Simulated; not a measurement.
System: As2S3 (layers cut from the bulk crystal).

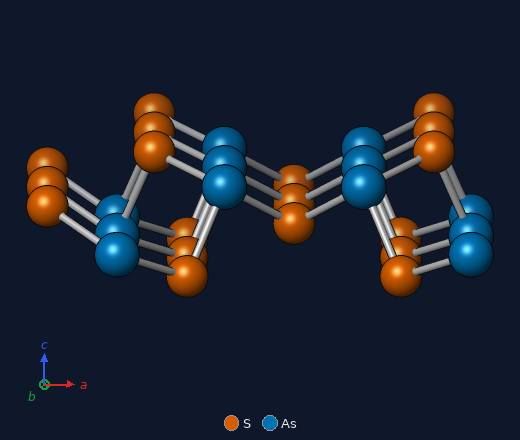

The structure (sulfur orange, arsenic blue). 1×3×1 cells are drawn.

The cell holds 10 atoms: 6 S and 4 As. Cell: a = 11.400 Å, b = 4.238 Å, c = 28.500 Å, α = 90.0°, β = 90.0°, γ = 90.0°. It derives from As2S3. Vacuum lies along c.

```xyz
10
Lattice="11.3997 -0.0691 0.0000 0.0245 4.2380 0.0000 0.0000 0.0000 28.5000" Properties=species:S:1:pos:R:3
S     9.6003    2.0130   12.9169
S     4.6630    2.0432   12.9155
As   11.2126    0.5068   13.5759
As    3.0326    0.5566   13.5749
S     7.1431    3.9854   13.9394
S     1.4310    1.9010   14.5606
As    8.7447    2.6410   14.9251
As    5.5250    2.6603   14.9241
S    10.3751    4.1276   15.5845
S     3.9128    4.1665   15.5831
```

The structure was relaxed with PBE-D3(BJ). The runs that relaxed it are not among those shown.

Gaps computed with an electronic-structure code without a self-energy: PBE 2.03 eV, PBE+SOC 2.03 eV and HSE06 2.94 eV.

Estimate the G0W0@PBE gap with 2×4×1 mesh, 1105 empty bands, screening to 50 eV, PAW set soft_1 files.

About 3.42 eV: on its mesh the run moves the gap from 2.03 eV by +1.39 eV. Among the scalar-relativistic levels given, HSE06 is nearest (−0.48 eV). Bands and cutoff are finite, so the gap is not at the basis limit. The miss can reach some tenths of an eV and take either sign; the mesh is an error of its own. The mesh in the plane is coarse for a sheet; gap and any exciton binding can still move on denser ones. The many-body steps are scalar-relativistic: spin-orbit coupling is not in them.

Measured cost of this study's runs, whether or not they are used above (As2S3, 10 atoms, k-mesh 2×4×1, cutoff 420 eV), all on 8 threads of AMD EPYC 7B13 (Zen 3), shared host:

| run | level | empty bands | screening cutoff | frequencies | wall time |
| --- | --- | --- | --- | --- | --- |
| SCF and bands | PBE | – | – | – | 24 s |
| G0W0 | PBE | 1105 | 50 eV | contour deformation | 17 min |
| SCF and bands | HSE06 | – | – | – | 3.7 min |
| SCF and bands | PBE, spin-orbit | – | – | – | 73 s |

[Paths, hosts, dates, memory and timing lines, banners, echoed tables and standing remarks are left out of the program output.]

[Logs are printed without paths, hosts, clocks, repeated set-up lines and the standing remarks that a program may print on its own settings, such as how far it seeks lower states.]

[Runs of the session that timed out or met a known fault of the program may be left out.]

[Cells called generated may have been cut or substituted from an entry of the Crystallography Open Database or the Materials Project.]

[Hosts, paths, dates, database ids (printed as entryN), source tags and the programs' standing remarks are cut or masked in the printed files.]
